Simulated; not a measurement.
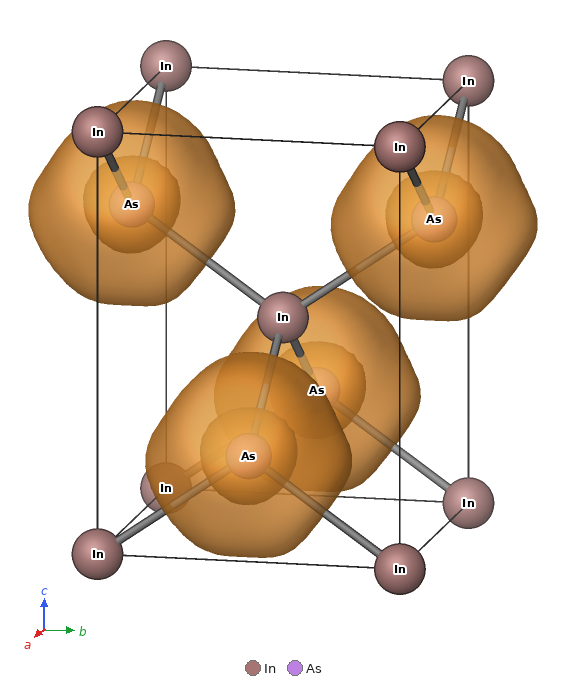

*InAs. Isosurface of the electron localisation function at 0.55 (orange), seen slightly off an axis. Core shells and regions of very low density are left out. Sticks mark near contacts.*

Space group I-4m2; changed on purpose from its base cell (normal strain along x -0.0133, normal strain along y +0.0000); PAW files of the earlier set (soft_1).

These are results of an electronic-structure code, DFT PBE, scalar-relativistic, plane waves, PAW, not measurements.

Q: What do the ELF domains correspond to?

A: The ELF exceeds this value in two regions on As in which the atom's valence shell and bonds are merged, counted in one cell of 4 atoms. Any copies at cell faces, edges or corners count once. Along the contacts the grid gives the following. In–As (2.67 Å): the ELF peaks at about 0.75 between the atoms.

Run time: the PBE single point behind this (2 atoms in its input) took 17 s of wall time on one thread of Intel Xeon Platinum 8259CL (Skylake/Cascade Lake), with a peak memory of 0.5 GiB. The host was shared with other jobs. The program was a development build.
